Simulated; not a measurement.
## Geometry relaxation, with input and output: AlGa₂Sb₃ (part 1 of 2)

AlGa₂Sb₃ (P3m1, 12 atoms in the cell), computed with DFT PBE, scalar-relativistic, plane waves, PAW, no spin polarisation.

The structure was made by a generator, so it may or may not be a known phase. Figures and captions count atoms from 1; the log counts them from 0 in places.

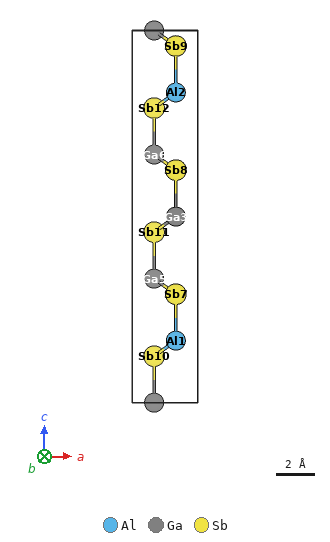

**Figure 1.** The starting structure (ball-and-stick view of the cell of the calculation, along the b axis; atoms are numbered from 1 in the order of the input). An atom can appear more than once, as a periodic image. Near neighbours in the periodic cell (some may lie outside the picture): Al has 4 Sb at 2.49 to 2.50 Å; Ga has 4 Sb at 2.49 to 2.50 Å; Sb has 1 Al at 2.50 Å and 3 Ga at 2.49 Å; Sb has 4 Ga at 2.49 to 2.50 Å; Sb has 3 Al at 2.49 Å and 1 Ga at 2.50 Å.

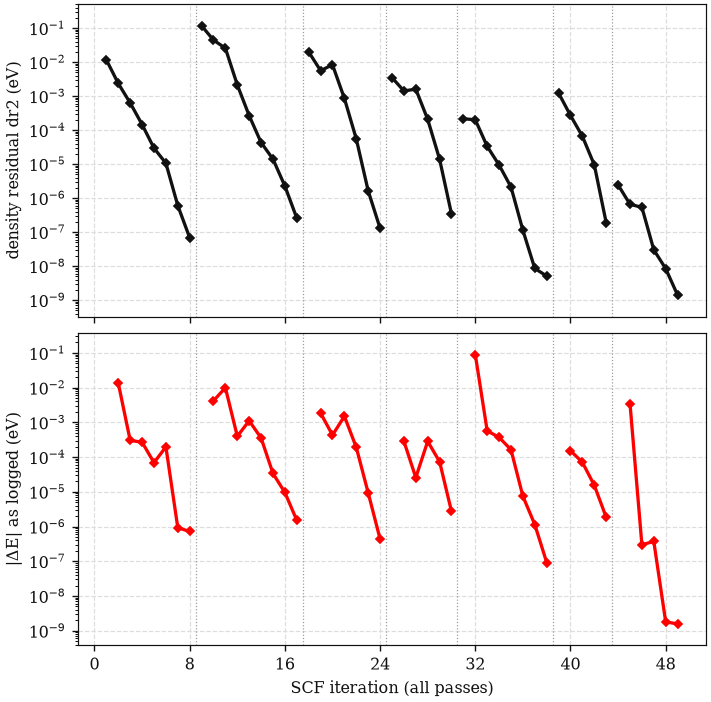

**Figure 2.** Convergence of the self-consistent field: density residual dr2 and size of the energy change against the SCF iteration. The dotted lines part the SCF passes of the relaxation: geometry steps, rejected trials and re-solves on a re-selected basis. The 7 passes take 5 to 9 iterations each, 49 in all.

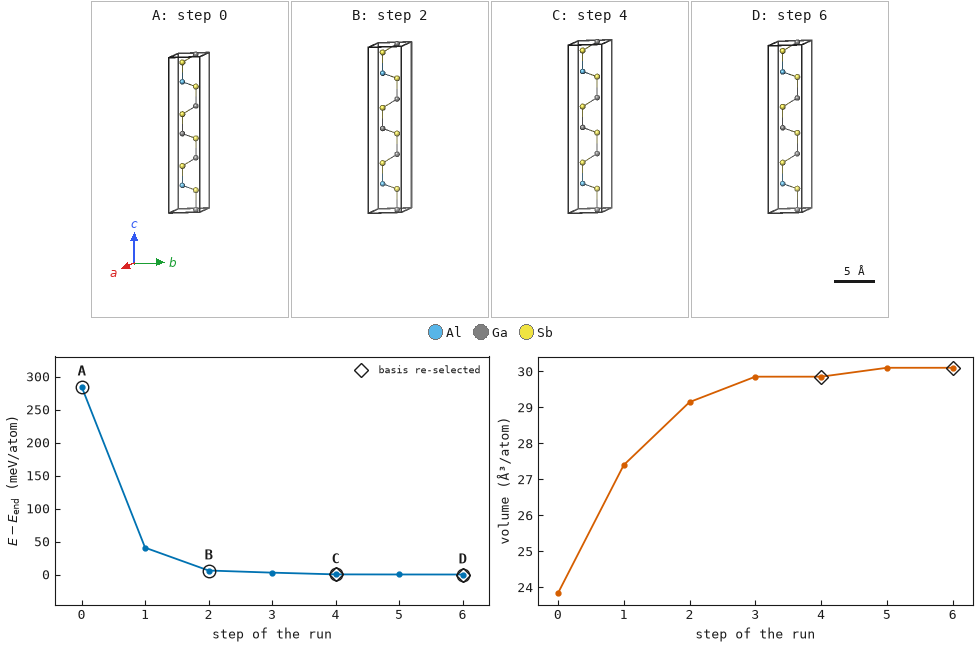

**Figure 3.** Frames of the relaxation (ball-and-stick view of the cell of the calculation, seen slightly off an axis) above the curves, on which the letters mark them (the first geometry is step 0 here and step 1 in the log).

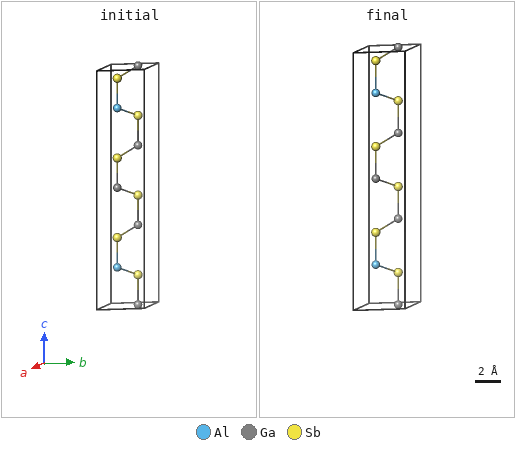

**Figure 4.** Before (left) and after (right) the relaxation, at one scale (ball-and-stick view of the cell of the calculation, seen slightly off an axis). The atom that moves furthest relative to the cell is Al1 (0.008 Å). Largest moves by element: Al 0.008 Å, Sb 0.005 Å, Ga 0.005 Å. The drawn cell changes as follows: a = b 4.060 → 4.394 Å (+8.2 %), c 20.037 → 21.603 Å (+7.8 %); the volume changes by +26.3 %. Among the contacts that change: Al1–Sb7 2.500 → 2.709 Å, Ga3–Sb11 2.490 → 2.692 Å, Al1–Sb10 2.490 → 2.690 Å, Ga3–Sb8 2.500 → 2.699 Å. The space group stays P3m1 (No. 156). Over 4 geometry steps the energy falls by 285 meV per atom. The largest force component goes from 0.13 to 0.03 eV/Å. The pressure goes from 18.26 to −0.04 GPa. 1 further SCF at an unchanged geometry re-selected the plane-wave basis for the new cell. The energy change given includes the shifts at the re-selections in mid-walk, which come without any move. A last SCF at the same geometry on a re-selected plane-wave basis shifts the energy by next to nothing (0.0 meV per atom). (Atoms are counted from 1 in the order of the input.)

The input that produced these results follows, with the program's output.

**Input file**
```yaml
crystal:
  lattice:
    - [4.05985666, 0.0, 0.0]
    - [-2.02992833, 3.515939, 0.0]
    - [0.0, 0.0, 20.03679957]
  atoms:
    - { symbol: Al, position: [0.66666667, 0.33333333, 0.16679275] }
    - { symbol: Al, position: [0.66666667, 0.33333333, 0.83345942] }
    - { symbol: Ga, position: [0.66666667, 0.33333333, 0.50012608] }
    - { symbol: Ga, position: [0.33333333, 0.66666667, 0.00012608] }
    - { symbol: Ga, position: [0.33333333, 0.66666667, 0.33345942] }
    - { symbol: Ga, position: [0.33333333, 0.66666667, 0.66679275] }
    - { symbol: Sb, position: [0.66666667, 0.33333333, 0.2915739] }
    - { symbol: Sb, position: [0.66666667, 0.33333333, 0.62490724] }
    - { symbol: Sb, position: [0.66666667, 0.33333333, 0.95824057] }
    - { symbol: Sb, position: [0.33333333, 0.66666667, 0.12490724] }
    - { symbol: Sb, position: [0.33333333, 0.66666667, 0.45824057] }
    - { symbol: Sb, position: [0.33333333, 0.66666667, 0.7915739] }
basis:
  ecutwfc: 420
kpoints:
  mp_grid: { grid: [6, 6, 1] }
hamiltonian:
  xc: pbe
scf:
  occupations: { method: gaussian, width: 0.1 }
  lower_state_search: "off"
output:
  forces: true
  stress: true
  eigenvalues: true
relax:
  adjacent_minimum: "off"
  f_tol: 0.04
  max_steps: 70
  cell: { stress_tol: 0.4 }
```

Launched with:
```bash
dft run input.yaml --threads 1 --pin off --max-ram 2560MiB --backend cpu --events-out ev --progress --plain --runs-dir out
```

**What the program printed**
```
Engine: dft, x86_64-unknown-linux-gnu
Pseudopotentials: kind: paw
Pseudopotential: Al, paw, valence charge 3, recommended cutoff 420 eV (normal), Al.paw
Pseudopotential: Ga, paw, valence charge 13, recommended cutoff 420 eV (normal), Ga.paw
Pseudopotential: Sb, paw, valence charge 15, recommended cutoff 420 eV (normal), Sb.paw
Functional definition: PBE
  parameter kappa = 0.804
  parameter beta = 0.06672455060314922
  exchange = pbe_x(kappa = kappa, mu = beta*pi^2/3)
  correlation = pbe_c(beta = beta)
Crystal: 12 atoms, lattice volume = 286.009 Å³
Basis set: ecut = 420 eV, 5551 PW (Γ), exchange–correlation on 60×60×270 points (8 copies of the dense FFT grid, shifted against one another)
Bands: 89, of which v1, the nominal top of the filled ones, is band 74 counted from 1 (73 counted from 0)
Symmetry: 6 space group operations
Space group: P3m1 (ITA 156), of the structure as read, at distance tolerance 6.6e-5 Å
k-points: 7 of 36 (time reversal used)
Non-local potential: Al, projectors of the file, l = 0: 2, l = 1: 2, l = 2: 1
Non-local potential: Ga, projectors of the file, l = 0: 2, l = 1: 2, l = 2: 3, l = 3: 1
Non-local potential: Sb, projectors of the file, l = 0: 2, l = 1: 2, l = 2: 2, l = 3: 2
PAW form: soft (Blöchl's): semilocal exchange-correlation on the pseudo side does not see the compensation charge
PAW one-centre angular grid: Al, 110 points (default); XC on 64 Gauss nodes
PAW one-centre angular grid: Ga, 590 points (default); XC on 64 Gauss nodes
PAW one-centre angular grid: Sb, 590 points (default); XC on 64 Gauss nodes
Initial density: superposition of atomic densities (neutral atoms: chi_scale 0, normalization atom), corrected by the library's trained network
Initial wavefunctions: pseudopotential atomic-orbital guess
Functional: x = pbe(κ = 0.804, μ = 0.2195149727645171), c = pbe(β = 0.06672455060314922)
SCF iter   1: F=—  HF=-55112.379987 eV  |F-HF|=—  |Δ(HF+E_count)|=         —  Δρ=1.40e-3  dr2=1.16e-2  ethr=1.77e-3  ⟨swp⟩=7.3  Hψ=2521  notcnv=0
preconditioner: auto → Resta (q_TF=auto, 2.445 Å⁻¹)  ε∞=3.5  [insulator: Δε(μ)=0.508 eV  Ē_g=13.112 eV  σ=0.100 eV  W_gap=1.00  n_scr=80 (ndim 8)  ℏωp=20.6 eV  f_vac=0.029  D(μ)=0.00/eV (n_scr^D=0)  ε∞_Penn≈3.5]
SCF iter   2: F=—  HF=-55112.366629 eV  |F-HF|=—  |Δ(HF+E_count)|=   1.34e-2  Δρ=8.07e-4  dr2=2.35e-3  ethr=7.87e-6  ⟨swp⟩=2.0  Hψ=1239  notcnv=0  defer=1
SCF iter   3: F=—  HF=-55112.366329 eV  |F-HF|=—  |Δ(HF+E_count)|=   3.01e-4  Δρ=4.04e-4  dr2=6.29e-4  ethr=1.59e-6  ⟨swp⟩=2.0  Hψ=881  notcnv=0  defer=1
SCF iter   4: F=—  HF=-55112.366597 eV  |F-HF|=—  |Δ(HF+E_count)|=   2.69e-4  Δρ=1.58e-4  dr2=1.46e-4  ethr=4.25e-7  ⟨swp⟩=2.1  Hψ=1013  notcnv=0  defer=1
SCF iter   5: F=—  HF=-55112.366666 eV  |F-HF|=—  |Δ(HF+E_count)|=   6.90e-5  Δρ=8.06e-5  dr2=2.95e-5  ethr=9.89e-8  ⟨swp⟩=2.0  Hψ=875  notcnv=0  defer=1
SCF iter   6: F=—  HF=-55112.366864 eV  |F-HF|=—  |Δ(HF+E_count)|=   1.97e-4  Δρ=3.63e-5  dr2=1.06e-5  ethr=2.00e-8  ⟨swp⟩=2.0  Hψ=882  notcnv=0  defer=1
SCF iter   7: F=—  HF=-55112.366865 eV  |F-HF|=—  |Δ(HF+E_count)|=   9.22e-7  Δρ=1.11e-5  dr2=6.02e-7  ethr=7.15e-9  ⟨swp⟩=2.0  Hψ=888  notcnv=0  defer=1
SCF iter   8: F=-55112.366865 eV  HF=-55112.366865 eV  |F-HF|=1.22e-8  |Δ(HF+E_count)|=   7.23e-7  Δρ=2.98e-6  dr2=6.81e-8  ethr=6.76e-11  ⟨swp⟩=9.3  Hψ=3010  notcnv=0
SCF 1 converged in 8 iterations: F = -55112.366865 eV  dr2 = 6.81e-8
  greatest PAW one-centre occupation: 0.996 electrons in one spin orbital (limit 2), on the Sb atom at site 7 (counted from 0), in its partial waves of l = 2
relax step   1: F+E_penalty+E_count = -55112.36686538 eV  Δ(F+E_penalty+E_count) = +0.000e0 eV  max|allowed force component| = 1.255e-1 eV/Å  Δτ_max = 0.0000 Å  P = +18.256 GPa  Ω = 286.009 Å³  (8 SCF iters, dr2 threshold 1.00e-7 eV, accepted)
Crystal: 12 atoms, lattice volume = 328.789 Å³
Basis set: ecut = 420 eV, 6377 PW (Γ), exchange–correlation on 60×60×270 points (8 copies of the dense FFT grid, shifted against one another)
Initial density: handed on by an earlier stage of this run
Initial wavefunctions: those handed on with the density
iter 1 solved again at ethr=7.95e-5 eV; its pass at ethr=3.10e-3 eV (dr2=1.18e-1 eV) is discarded
SCF iter   1: F=—  HF=-55115.290409 eV  |F-HF|=—  |Δ(HF+E_count)|=         —  Δρ=5.13e-3  dr2=1.17e-1  ethr=7.95e-5  ⟨swp⟩=1.3  Hψ=3768  notcnv=0
preconditioner: auto → Resta (q_TF=auto, 2.388 Å⁻¹)  ε∞=3.3  [insulator: Δε(μ)=0.332 eV  Ē_g=12.559 eV  σ=0.100 eV  W_gap=0.98  n_scr=80 (ndim 8)  ℏωp=19.2 eV  f_vac=0.074  D(μ)=0.06/eV (n_scr^D=0)  ε∞_Penn≈3.3]
SCF iter   2: F=—  HF=-55115.286220 eV  |F-HF|=—  |Δ(HF+E_count)|=   4.19e-3  Δρ=3.08e-3  dr2=4.45e-2  ethr=7.93e-5  ⟨swp⟩=1.4  Hψ=637  notcnv=0
SCF iter   3: F=—  HF=-55115.296126 eV  |F-HF|=—  |Δ(HF+E_count)|=   9.91e-3  Δρ=8.89e-4  dr2=2.56e-2  ethr=3.01e-5  ⟨swp⟩=2.0  Hψ=758  notcnv=0
SCF iter   4: F=—  HF=-55115.295728 eV  |F-HF|=—  |Δ(HF+E_count)|=   3.98e-4  Δρ=4.07e-4  dr2=2.14e-3  ethr=1.73e-5  ⟨swp⟩=1.4  Hψ=654  notcnv=0
SCF iter   5: F=—  HF=-55115.296843 eV  |F-HF|=—  |Δ(HF+E_count)|=   1.11e-3  Δρ=1.89e-4  dr2=2.65e-4  ethr=1.45e-6  ⟨swp⟩=2.0  Hψ=919  notcnv=0
SCF iter   6: F=—  HF=-55115.297198 eV  |F-HF|=—  |Δ(HF+E_count)|=   3.55e-4  Δρ=9.15e-5  dr2=4.31e-5  ethr=1.79e-7  ⟨swp⟩=2.0  Hψ=904  notcnv=0
SCF iter   7: F=—  HF=-55115.297232 eV  |F-HF|=—  |Δ(HF+E_count)|=   3.37e-5  Δρ=3.48e-5  dr2=1.40e-5  ethr=2.92e-8  ⟨swp⟩=2.0  Hψ=905  notcnv=0
SCF iter   8: F=—  HF=-55115.297241 eV  |F-HF|=—  |Δ(HF+E_count)|=   9.56e-6  Δρ=1.50e-5  dr2=2.26e-6  ethr=9.48e-9  ⟨swp⟩=2.0  Hψ=903  notcnv=0
SCF iter   9: F=-55115.297243 eV  HF=-55115.297243 eV  |F-HF|=3.65e-7  |Δ(HF+E_count)|=   1.51e-6  Δρ=6.41e-6  dr2=2.57e-7  ethr=8.11e-10  ⟨swp⟩=10.0  Hψ=3059  notcnv=0
SCF 2 converged in 9 iterations: F = -55115.297243 eV  dr2 = 2.57e-7
  greatest PAW one-centre occupation: 0.995 electrons in one spin orbital (limit 2), on the Sb atom at site 7 (counted from 0), in its partial waves of l = 2
relax step   2: F+E_penalty+E_count = -55115.29724300 eV  Δ(F+E_penalty+E_count) = -2.930e0 eV  max|allowed force component| = 2.776e-2 eV/Å  Δτ_max = 0.0070 Å  P = +5.226 GPa  Ω = 328.789 Å³  energy of the carried Pulay correction = -1.114e-2 eV  (9 SCF iters, dr2 threshold 1.20e-6 eV, accepted)
Crystal: 12 atoms, lattice volume = 349.789 Å³
Basis set: ecut = 420 eV, 6893 PW (Γ), exchange–correlation on 60×60×270 points (8 copies of the dense FFT grid, shifted against one another)
iter 1 solved again at ethr=1.39e-5 eV; its pass at ethr=3.10e-3 eV (dr2=2.05e-2 eV) is discarded
SCF iter   1: F=—  HF=-55115.712131 eV  |F-HF|=—  |Δ(HF+E_count)|=         —  Δρ=2.07e-3  dr2=2.00e-2  ethr=1.39e-5  ⟨swp⟩=2.3  Hψ=3680  notcnv=0
preconditioner: auto → LDOS  [insulator: Δε(μ)=0.108 eV  Ē_g=12.320 eV  σ=0.100 eV  W_gap=0.54  n_scr=82 (ndim 8)  ℏωp=18.6 eV  f_vac=0.072  D(μ)=0.65/eV (n_scr^D=2)  ε∞_Penn≈3.3  β→1.0]
SCF iter   2: F=—  HF=-55115.713986 eV  |F-HF|=—  |Δ(HF+E_count)|=   1.85e-3  Δρ=5.79e-4  dr2=5.60e-3  ethr=1.35e-5  ⟨swp⟩=2.0  Hψ=792  notcnv=0
SCF iter   3: F=—  HF=-55115.714416 eV  |F-HF|=—  |Δ(HF+E_count)|=   4.30e-4  Δρ=5.63e-4  dr2=8.35e-3  ethr=3.79e-6  ⟨swp⟩=2.3  Hψ=1040  notcnv=0
SCF iter   4: F=—  HF=-55115.712917 eV  |F-HF|=—  |Δ(HF+E_count)|=   1.50e-3  Δρ=1.94e-4  dr2=8.57e-4  ethr=3.79e-6  ⟨swp⟩=2.0  Hψ=717  notcnv=0
SCF iter   5: F=—  HF=-55115.712728 eV  |F-HF|=—  |Δ(HF+E_count)|=   1.90e-4  Δρ=5.15e-5  dr2=5.49e-5  ethr=5.79e-7  ⟨swp⟩=2.0  Hψ=719  notcnv=0
SCF iter   6: F=—  HF=-55115.712718 eV  |F-HF|=—  |Δ(HF+E_count)|=   9.29e-6  Δρ=1.73e-5  dr2=1.63e-6  ethr=3.71e-8  ⟨swp⟩=2.0  Hψ=918  notcnv=0
SCF iter   7: F=-55115.712718 eV  HF=-55115.712718 eV  |F-HF|=7.83e-8  |Δ(HF+E_count)|=   4.36e-7  Δρ=4.57e-6  dr2=1.29e-7  ethr=8.11e-10  ⟨swp⟩=9.1  Hψ=3256  notcnv=0
SCF 3 converged in 7 iterations: F = -55115.712718 eV  dr2 = 1.29e-7
relax step   3: F+E_penalty+E_count = -55115.71271798 eV  Δ(F+E_penalty+E_count) = -4.155e-1 eV  max|allowed force component| = 2.964e-2 eV/Å  Δτ_max = 0.0066 Å  P = +1.408 GPa  Ω = 349.789 Å³  energy of the carried Pulay correction = -1.606e-2 eV  (7 SCF iters, dr2 threshold 1.20e-6 eV, accepted)
Crystal: 12 atoms, lattice volume = 358.266 Å³
Basis set: ecut = 420 eV, 7027 PW (Γ), exchange–correlation on 60×60×270 points (8 copies of the dense FFT grid, shifted against one another)
iter 1 solved again at ethr=2.42e-6 eV; its pass at ethr=3.10e-3 eV (dr2=3.59e-3 eV) is discarded
SCF iter   1: F=—  HF=-55115.751677 eV  |F-HF|=—  |Δ(HF+E_count)|=         —  Δρ=9.55e-4  dr2=3.50e-3  ethr=2.42e-6  ⟨swp⟩=2.9  Hψ=3608  notcnv=0
preconditioner: auto → LDOS  [insulator: Δε(μ)=0.342 eV  Ē_g=12.237 eV  σ=0.100 eV  W_gap=0.61  n_scr=82 (ndim 8)  ℏωp=18.4 eV  f_vac=0.067  D(μ)=0.85/eV (n_scr^D=4)  ε∞_Penn≈3.3  β→1.0]
SCF iter   2: F=—  HF=-55115.751963 eV  |F-HF|=—  |Δ(HF+E_count)|=   2.87e-4  Δρ=2.88e-4  dr2=1.42e-3  ethr=2.37e-6  ⟨swp⟩=2.0  Hψ=1058  notcnv=0
SCF iter   3: F=—  HF=-55115.751989 eV  |F-HF|=—  |Δ(HF+E_count)|=   2.57e-5  Δρ=2.66e-4  dr2=1.60e-3  ethr=9.57e-7  ⟨swp⟩=2.1  Hψ=1074  notcnv=0
SCF iter   4: F=—  HF=-55115.751705 eV  |F-HF|=—  |Δ(HF+E_count)|=   2.84e-4  Δρ=1.03e-4  dr2=2.07e-4  ethr=9.57e-7  ⟨swp⟩=2.0  Hψ=715  notcnv=0
SCF iter   5: F=—  HF=-55115.751631 eV  |F-HF|=—  |Δ(HF+E_count)|=   7.36e-5  Δρ=2.64e-5  dr2=1.39e-5  ethr=1.40e-7  ⟨swp⟩=2.1  Hψ=776  notcnv=0
SCF iter   6: F=-55115.751628 eV  HF=-55115.751629 eV  |F-HF|=4.26e-7  |Δ(HF+E_count)|=   2.73e-6  Δρ=8.54e-6  dr2=3.42e-7  ethr=8.11e-10  ⟨swp⟩=7.1  Hψ=3423  notcnv=0
SCF 4 converged in 6 iterations: F = -55115.751628 eV  dr2 = 3.42e-7
relax step   4: F+E_penalty+E_count = -55115.75162810 eV  Δ(F+E_penalty+E_count) = -3.891e-2 eV  max|allowed force component| = 3.092e-2 eV/Å  Δτ_max = 0.0102 Å  P = +0.188 GPa  Ω = 358.266 Å³  energy of the carried Pulay correction = -1.796e-2 eV  (6 SCF iters, dr2 threshold 1.20e-6 eV, accepted)
Basis set: ecut = 420 eV, 7027 PW (Γ), exchange–correlation on 60×60×300 points (8 copies of the dense FFT grid, shifted against one another)
Initial wavefunctions: pseudopotential atomic-orbital guess (no wavefunctions were taken with the density)
iter 1 solved again at ethr=6.13e-7 eV; its pass at ethr=3.10e-3 eV (dr2=9.07e-4 eV) is discarded
SCF iter   1: F=—  HF=-55115.693540 eV  |F-HF|=—  |Δ(HF+E_count)|=         —  Δρ=1.27e-3  dr2=2.16e-4  ethr=6.13e-7  ⟨swp⟩=3.4  Hψ=4029  notcnv=0
preconditioner: auto → LDOS  [insulator: Δε(μ)=0.347 eV  Ē_g=12.243 eV  σ=0.100 eV  W_gap=0.61  n_scr=82 (ndim 8)  ℏωp=18.4 eV  f_vac=0.063  D(μ)=0.85/eV (n_scr^D=4)  ε∞_Penn≈3.3  β→1.0]
SCF iter   2: F=—  HF=-55115.783131 eV  |F-HF|=—  |Δ(HF+E_count)|=   8.96e-2  Δρ=1.45e-4  dr2=2.01e-4  ethr=1.46e-7  ⟨swp⟩=3.3  Hψ=1097  notcnv=0
SCF iter   3: F=—  HF=-55115.782563 eV  |F-HF|=—  |Δ(HF+E_count)|=   5.69e-4  Δρ=1.12e-4  dr2=3.33e-5  ethr=1.36e-7  ⟨swp⟩=2.0  Hψ=932  notcnv=0
SCF iter   4: F=—  HF=-55115.782933 eV  |F-HF|=—  |Δ(HF+E_count)|=   3.70e-4  Δρ=4.33e-5  dr2=9.39e-6  ethr=2.25e-8  ⟨swp⟩=2.0  Hψ=1044  notcnv=0
SCF iter   5: F=—  HF=-55115.783096 eV  |F-HF|=—  |Δ(HF+E_count)|=   1.63e-4  Δρ=2.22e-5  dr2=2.12e-6  ethr=6.34e-9  ⟨swp⟩=2.0  Hψ=1043  notcnv=0
SCF iter   6: F=—  HF=-55115.783104 eV  |F-HF|=—  |Δ(HF+E_count)|=   7.46e-6  Δρ=6.68e-6  dr2=1.13e-7  ethr=1.43e-9  ⟨swp⟩=2.0  Hψ=931  notcnv=0
SCF iter   7: F=—  HF=-55115.783105 eV  |F-HF|=—  |Δ(HF+E_count)|=   1.14e-6  Δρ=1.81e-6  dr2=8.55e-9  ethr=7.64e-11  ⟨swp⟩=2.0  Hψ=1142  notcnv=0
SCF iter   8: F=-55115.783105 eV  HF=-55115.783105 eV  |F-HF|=5.82e-10  |Δ(HF+E_count)|=   9.20e-8  Δρ=5.77e-7  dr2=5.09e-9  ethr=5.19e-12  ⟨swp⟩=6.4  Hψ=2320  notcnv=0
SCF 5 converged in 8 iterations: F = -55115.783105 eV  dr2 = 5.09e-9
relax step   5: F+E_penalty+E_count = -55115.78310491 eV  Δ(F+E_penalty+E_count) = -3.148e-2 eV  max|allowed force component| = 3.175e-2 eV/Å  Δτ_max = 0.0000 Å  P = +0.327 GPa  Ω = 358.266 Å³  stress off target by 4.03e-1 GPa  SCF on the basis re-selected at this cell (its energy is not comparable with the rows above)  (8 SCF iters)
basis re-selected at this cell: Δ(F+E_penalty+E_count) = -3.148e-2 eV, ΔP = +0.139 GPa vs the last step (what re-selecting the basis moved, of the pressure what is left beyond the Pulay correction that the steps carried, after the strain that the cell walked since its last selection, with what the two solves' SCF thresholds leave and, on support functions, any second-order correction that the steps lacked; it is no measure of the basis error at this ecutwfc). The dense FFT grid was sized anew with the basis: this SCF ran on 30×30×150 points, the steps before it on 30×30×135, so part of this shift can come from that change (see relax.cell in the input reference). This SCF's stress stands 4.03e-1 GPa from its target on what of the cell is left free (relax.cell.stress_tol is 4.00e-1 GPa) and its largest allowed force component is 3.17e-2 eV/Å (relax.f_tol is 4.00e-2 eV/Å): not within both, so this SCF does not close the relaxation
Crystal: 12 atoms, lattice volume = 361.234 Å³
Basis set: ecut = 420 eV, 7123 PW (Γ), exchange–correlation on 60×60×300 points (8 copies of the dense FFT grid, shifted against one another)
iter 1 solved again at ethr=7.59e-7 eV; its pass at ethr=3.10e-3 eV (dr2=1.12e-3 eV) is discarded
```

Time and hardware: the PBE cell relaxation behind this (12 atoms in its input) took 4.5 min (wall time) on one thread of AMD EPYC (Zen 3), with a peak memory of 0.69 GiB. The host was shared with other jobs. The program was a development build.
